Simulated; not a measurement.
## Molecular dynamics, with input and output: C2H5GaO (part 1 of 2)

System: C2H5GaO.
Method: RKS revPBE-d4/6-31G*.

The geometry comes from this level: PBE0-D4/def2-TZVP. Figures and captions count atoms from 1; the log counts them from 0 in places.

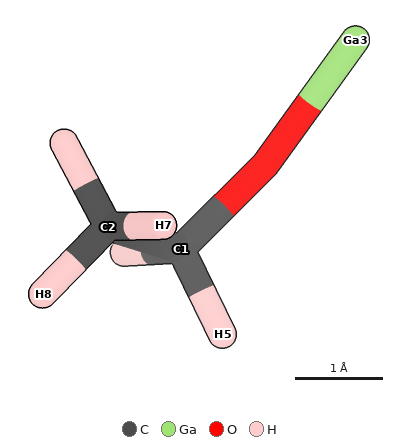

The starting structure (stick view, seen at a tilt; atoms are numbered from 1 in the order of the input). Sticks mark near contacts. Bond lengths as drawn: C–C 1.51 Å, C–H 1.09 to 1.10 Å, C–O 1.39 Å and Ga–O 1.79 Å.

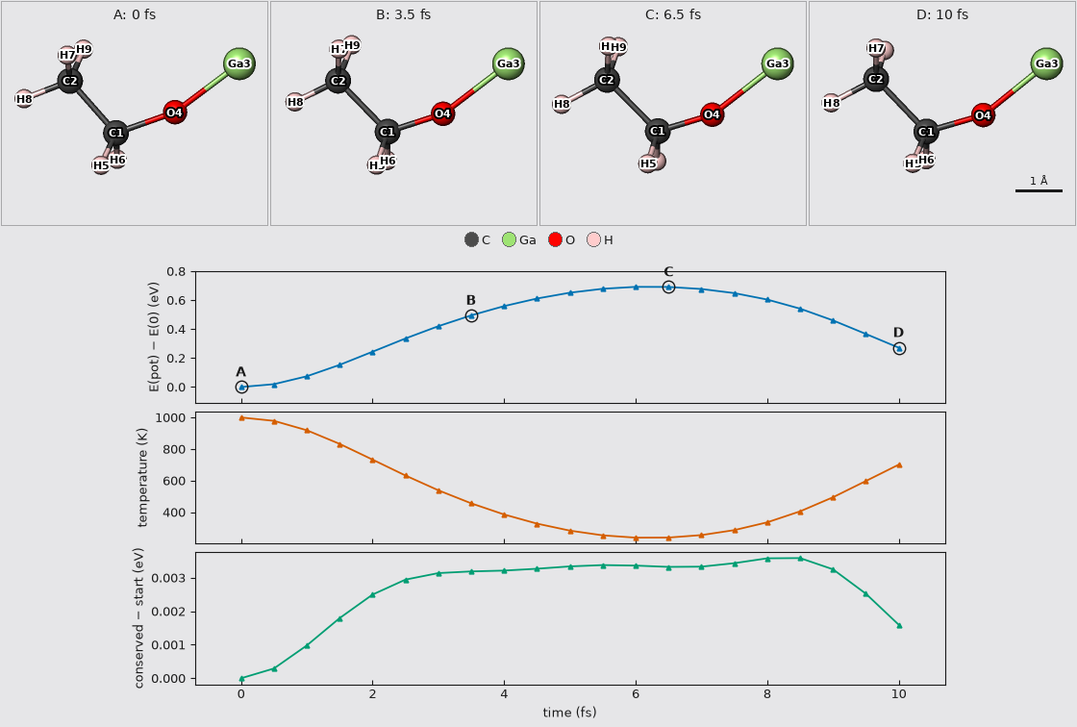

Frames of the molecular dynamics (ball-and-stick, seen at a tilt) above the curves, on which the letters mark them. The trajectory kept here has 21 frames over 10 fs. The temperature starts at 1000 K, ranges from 239 to 1000 K and averages 372 K over the second half. The potential energy ends 0.272 eV above its first value. The conserved quantity stays within 0.0036 eV. After an unweighted best fit of the last frame on the first, the root-mean-square displacement is 0.10 Å.

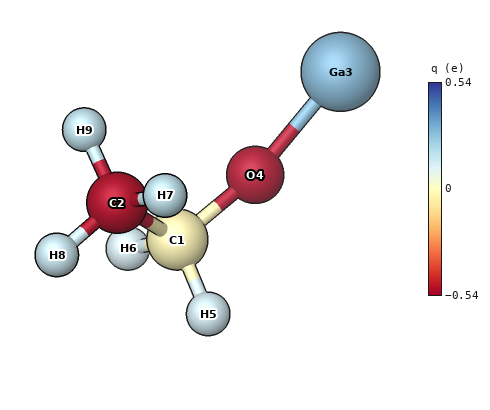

Mulliken charges, as the colour of each atom (ball-and-stick view, seen at an oblique angle; atoms are numbered from 1 in the order of the input). By element: C −0.51 to −0.03, Ga +0.30, O −0.51 and H +0.13 to +0.17 e.

These pictures come from the run below.

### Input file
```yaml
crystal:
  periodic: [false, false, false]
  atoms:
    - {symbol: C, position_ang: [-0.280077, 0.515886, -0.344170]}
    - {symbol: C, position_ang: [0.084867, -0.953883, -0.307128]}
    - {symbol: Ga, position_ang: [0.813143, 1.573368, 2.408358]}
    - {symbol: O, position_ang: [0.120003, 1.190448, 0.806129]}
    - {symbol: H, position_ang: [0.183775, 0.988417, -1.220798]}
    - {symbol: H, position_ang: [-1.366596, 0.622397, -0.466802]}
    - {symbol: H, position_ang: [1.166611, -1.079024, -0.214402]}
    - {symbol: H, position_ang: [-0.241077, -1.456954, -1.221740]}
    - {symbol: H, position_ang: [-0.392247, -1.446955, 0.543553]}
basis:
  gaussian: {orbitals: "6-31G*"}
hamiltonian: {xc: {name: revPBE}, dispersion: d4}
md: {timestep: 0.5 fs, n_steps: 20, ensemble: nve, temperature: 1000, initial_velocities: maxwell_boltzmann, seed: 280}
```

Run as:
```bash
dft run in.yaml --threads 2 --pin off --events-out ev --progress --plain --max-ram 4352MiB
```

### Log
```
Functional definition: revPBE
  name "revPBE"
  cite "Zhang & Yang, Phys. Rev. Lett. 80, 890 (1998) doi:10.1103/PhysRevLett.80.890"
  cite "Perdew, Burke & Ernzerhof, Phys. Rev. Lett. 77, 3865 (1996) doi:10.1103/PhysRevLett.77.3865"
  parameter kappa = 1.245
  parameter beta = 0.06672455060314922
  exchange = pbe_x(kappa = kappa, mu = beta*pi^2/3)
  correlation = pbe_c(beta = beta)
1081 factors; their error is unknown
mean field evaluation 1: about -56558.7833 eV, gradient 6.9e1 eV
mean field evaluation 2: about -56422.8439 eV, gradient 2.0e2 eV
mean field evaluation 4: about -56568.4847 eV, gradient 1.3e1 eV
mean field evaluation 8: about -56568.8670 eV, gradient 1.9e-1 eV
mean field evaluation 16: about -56568.8193 eV, gradient 2.6e-3 eV
mean field -56568.81931501 eV, -2078.8657661036 hartree, gradient 5.2e-5 eV, S^2 0.000000; 0 other end points of the search recorded, 0 dependent functions left out
the calculation of the forces begins
reference -56568.81935862 eV, -2078.8657677065 hartree; 28, 28 occupied and 62, 62 virtual orbitals, 1081 factors
md step     0: t =     0.00 fs  T =  1000.0 K  F+E_penalty+E_count = -56569.36337702 eV  E_kin = 0.904820 eV  conserved = -56568.45855703 eV  (28 SCF iters)
these checks for a lower state are left out or cut short: starts, cluster_reference, orbital_swaps, neighbouring_geometries, increment
1081 factors; their error is unknown
mean field -56568.79963983 eV, -2078.8650430542 hartree, gradient 9.3e-6 eV, S^2 0.000000; 0 other end points of the search recorded, 0 dependent functions left out
[... from here on the field's lines of each further geometry are left out, up to the last ...]
md step     1: t =     0.50 fs  T =   978.6 K  F+E_penalty+E_count = -56569.34374417 eV  E_kin = 0.885480 eV  conserved = -56568.45826466 eV  (31 SCF iters, 3 dispersion substeps)
md step     2: t =     1.00 fs  T =   919.1 K  F+E_penalty+E_count = -56569.28917768 eV  E_kin = 0.831600 eV  conserved = -56568.45757735 eV  (31 SCF iters, 3 dispersion substeps)
md step     3: t =     1.50 fs  T =   832.6 K  F+E_penalty+E_count = -56569.21014709 eV  E_kin = 0.753387 eV  conserved = -56568.45675971 eV  (32 SCF iters, 3 dispersion substeps)
md step     4: t =     2.00 fs  T =   733.1 K  F+E_penalty+E_count = -56569.11935197 eV  E_kin = 0.663294 eV  conserved = -56568.45605794 eV  (31 SCF iters, 3 dispersion substeps)
md step     5: t =     2.50 fs  T =   632.5 K  F+E_penalty+E_count = -56569.02789452 eV  E_kin = 0.572283 eV  conserved = -56568.45561194 eV  (32 SCF iters, 3 dispersion substeps)
md step     6: t =     3.00 fs  T =   538.9 K  F+E_penalty+E_count = -56568.94304530 eV  E_kin = 0.487628 eV  conserved = -56568.45541724 eV  (32 SCF iters, 3 dispersion substeps)
md step     7: t =     3.50 fs  T =   456.2 K  F+E_penalty+E_count = -56568.86818613 eV  E_kin = 0.412820 eV  conserved = -56568.45536656 eV  (32 SCF iters, 3 dispersion substeps)
md step     8: t =     4.00 fs  T =   385.7 K  F+E_penalty+E_count = -56568.80433617 eV  E_kin = 0.348995 eV  conserved = -56568.45534156 eV  (33 SCF iters, 3 dispersion substeps)
md step     9: t =     4.50 fs  T =   327.8 K  F+E_penalty+E_count = -56568.75192194 eV  E_kin = 0.296635 eV  conserved = -56568.45528655 eV  (33 SCF iters, 3 dispersion substeps)
md step    10: t =     5.00 fs  T =   283.5 K  F+E_penalty+E_count = -56568.71170116 eV  E_kin = 0.256484 eV  conserved = -56568.45521686 eV  (33 SCF iters, 3 dispersion substeps)
md step    11: t =     5.50 fs  T =   253.6 K  F+E_penalty+E_count = -56568.68465489 eV  E_kin = 0.229477 eV  conserved = -56568.45517801 eV  (32 SCF iters, 3 dispersion substeps)
md step    12: t =     6.00 fs  T =   239.0 K  F+E_penalty+E_count = -56568.67141316 eV  E_kin = 0.216220 eV  conserved = -56568.45519322 eV  (33 SCF iters, 3 dispersion substeps)
md step    13: t =     6.50 fs  T =   239.5 K  F+E_penalty+E_count = -56568.67197445 eV  E_kin = 0.216742 eV  conserved = -56568.45523231 eV  (32 SCF iters, 3 dispersion substeps)
md step    14: t =     7.00 fs  T =   255.2 K  F+E_penalty+E_count = -56568.68615308 eV  E_kin = 0.230928 eV  conserved = -56568.45522466 eV  (32 SCF iters, 3 dispersion substeps)
md step    15: t =     7.50 fs  T =   286.7 K  F+E_penalty+E_count = -56568.71453590 eV  E_kin = 0.259415 eV  conserved = -56568.45512139 eV  (33 SCF iters, 3 dispersion substeps)
md step    16: t =     8.00 fs  T =   336.0 K  F+E_penalty+E_count = -56568.75903193 eV  E_kin = 0.304056 eV  conserved = -56568.45497634 eV  (32 SCF iters, 3 dispersion substeps)
md step    17: t =     8.50 fs  T =   405.5 K  F+E_penalty+E_count = -56568.82188842 eV  E_kin = 0.366920 eV  conserved = -56568.45496870 eV  (31 SCF iters, 3 dispersion substeps)
md step    18: t =     9.00 fs  T =   494.7 K  F+E_penalty+E_count = -56568.90294799 eV  E_kin = 0.447644 eV  conserved = -56568.45530368 eV  (33 SCF iters, 3 dispersion substeps)
md step    19: t =     9.50 fs  T =   597.5 K  F+E_penalty+E_count = -56568.99668699 eV  E_kin = 0.540655 eV  conserved = -56568.45603161 eV  (33 SCF iters, 3 dispersion substeps)
the calculation of the forces begins
reference -56568.55308845 eV, -2078.8559824581 hartree; 28, 28 occupied and 62, 62 virtual orbitals, 1081 factors
1081 factors; their error is unknown
mean field evaluation 192: about -56568.6068 eV, gradient 1.8e-1 eV
mean field -56568.55304463 eV, -2078.8559808479 hartree, gradient 2.9e-5 eV, S^2 0.000000; 1 other end points of the search recorded, 0 dependent functions left out
the calculation of the forces begins
reference -56568.55308845 eV, -2078.8559824581 hartree; 28, 28 occupied and 62, 62 virtual orbitals, 1081 factors
md step    20: t =    10.00 fs  T =   701.4 K  F+E_penalty+E_count = -56569.09159182 eV  E_kin = 0.634633 eV  conserved = -56568.45695892 eV  (30 SCF iters, 3 dispersion substeps)
Total energy: -56569.09163564 eV, -2078.8757737021 hartree
Atom 0 at    -0.303729     0.524591    -0.271670 Å, force     0.116107    -1.496653    -2.054777 eV/Å
Atom 1 at     0.108628    -0.999562    -0.308644 Å, force    -0.324325     1.356143    -0.944687 eV/Å
Atom 2 at     0.810544     1.566670     2.404892 Å, force     0.225439     0.083185     0.570412 eV/Å
Atom 3 at     0.134531     1.252756     0.764934 Å, force     0.290945     0.911598     2.306358 eV/Å
Atom 4 at     0.164144     1.014381    -1.119320 Å, force     0.157658    -0.040020    -1.252856 eV/Å
Atom 5 at    -1.394479     0.639694    -0.448434 Å, force    -0.138911    -0.248676     0.254310 eV/Å
Atom 6 at     1.170738    -1.181659    -0.083534 Å, force     0.174318     0.279992    -0.423012 eV/Å
Atom 7 at    -0.213473    -1.387638    -1.306268 Å, force     0.484334    -0.032105     0.354062 eV/Å
Atom 8 at    -0.428610    -1.541965     0.425123 Å, force    -0.985565    -0.813465     1.190191 eV/Å
Dipole moment:    -0.029178    -0.146764    -0.043219 e Å
```

### Trajectory as extended XYZ (Å, eV, eV/Å), 21 frames, from step=0 to step=20
```
9
Properties=species:S:1:pos:R:3:forces:R:3 step=0 time_fs=0.0 energy=-56569.36338 temperature=1000.0
C    -0.2801    0.5159   -0.3442   -0.1178  -0.0461  -0.2651
C     0.0849   -0.9539   -0.3071    0.0370  -0.1565  -0.0002
Ga    0.8131    1.5734    2.4084    0.3005   0.1343   0.6793
O     0.1200    1.1904    0.8061   -0.0886   0.2404  -0.0612
H     0.1838    0.9884   -1.2208    0.1491   0.1734  -0.3170
H    -1.3666    0.6224   -0.4668   -0.3837   0.0478  -0.0579
H     1.1666   -1.0790   -0.2144    0.3712  -0.0401   0.0411
H    -0.2411   -1.4570   -1.2217   -0.1099  -0.1883  -0.3172
H    -0.3922   -1.4470    0.5436   -0.1577  -0.1651   0.2983
9
Properties=species:S:1:pos:R:3:forces:R:3 step=1 time_fs=0.5 energy=-56569.34374 temperature=978.6
C    -0.2814    0.5178   -0.3341    0.0968  -0.0833  -0.8385
C     0.0873   -0.9561   -0.3108   -0.2862  -0.1143   0.9840
Ga    0.8130    1.5730    2.4081    0.2561   0.1094   0.5873
O     0.1197    1.1914    0.7991    0.0392   0.4375   0.5374
H     0.1940    1.0075   -1.2072   -0.0200  -0.0554  -0.2145
H    -1.3655    0.6271   -0.4672   -0.4339   0.0197  -0.0590
H     1.1620   -1.0892   -0.1930    0.5074  -0.0107  -0.0703
H    -0.2435   -1.4418   -1.2166   -0.1897  -0.4428  -0.6938
H    -0.3933   -1.4627    0.5573    0.0303   0.1398  -0.2325
9
Properties=species:S:1:pos:R:3:forces:R:3 step=2 time_fs=1.0 energy=-56569.28918 temperature=919.1
C    -0.2828    0.5197   -0.3242    0.2624  -0.1359  -1.4309
C     0.0896   -0.9584   -0.3142   -0.5134  -0.0558   1.8541
Ga    0.8128    1.5727    2.4078    0.2148   0.0865   0.5015
O     0.1195    1.1924    0.7922    0.1743   0.6494   1.1581
H     0.2042    1.0265   -1.1942   -0.1883  -0.2847  -0.1281
H    -1.3654    0.6318   -0.4677   -0.4482  -0.0108  -0.0566
H     1.1585   -1.0994   -0.1718    0.5856   0.0209  -0.1822
H    -0.2463   -1.4276   -1.2131   -0.2606  -0.6695  -1.0320
H    -0.3942   -1.4782    0.5704    0.1736   0.4000  -0.6838
9
Properties=species:S:1:pos:R:3:forces:R:3 step=3 time_fs=1.5 energy=-56569.21015 temperature=832.6
C    -0.2840    0.5216   -0.3146    0.3682  -0.2110  -2.0253
C     0.0919   -0.9607   -0.3173   -0.6542  -0.0039   2.5496
Ga    0.8127    1.5723    2.4076    0.1770   0.0658   0.4233
O     0.1192    1.1935    0.7855    0.3153   0.8735   1.7917
H     0.2140    1.0449   -1.1814   -0.3457  -0.5026  -0.0701
H    -1.3664    0.6364   -0.4684   -0.4260  -0.0439  -0.0491
H     1.1565   -1.1096   -0.1511    0.6001   0.0566  -0.2972
H    -0.2497   -1.4151   -1.2122   -0.3032  -0.8417  -1.2812
H    -0.3947   -1.4927    0.5819    0.2684   0.6071  -1.0416
9
Properties=species:S:1:pos:R:3:forces:R:3 step=4 time_fs=2.0 energy=-56569.11935 temperature=733.1
C    -0.2852    0.5234   -0.3054    0.4110  -0.3117  -2.6078
C     0.0940   -0.9630   -0.3199   -0.7337   0.0174   3.0282
Ga    0.8125    1.5720    2.4074    0.1434   0.0476   0.3536
O     0.1190    1.1948    0.7790    0.4599   1.1057   2.4269
H     0.2229    1.0620   -1.1689   -0.4846  -0.6999  -0.0465
H    -1.3684    0.6410   -0.4692   -0.3703  -0.0793  -0.0353
H     1.1559   -1.1196   -0.1310    0.5549   0.0975  -0.4166
H    -0.2539   -1.4046   -1.2142   -0.2989  -0.9381  -1.3968
H    -0.3946   -1.5058    0.5910    0.3182   0.7607  -1.3056
```

The run behind this (9 atoms in its input) needed 36 s of wall time on 2 threads of Arm Neoverse V1. The host was shared, so the time is rough. The program was a development build.
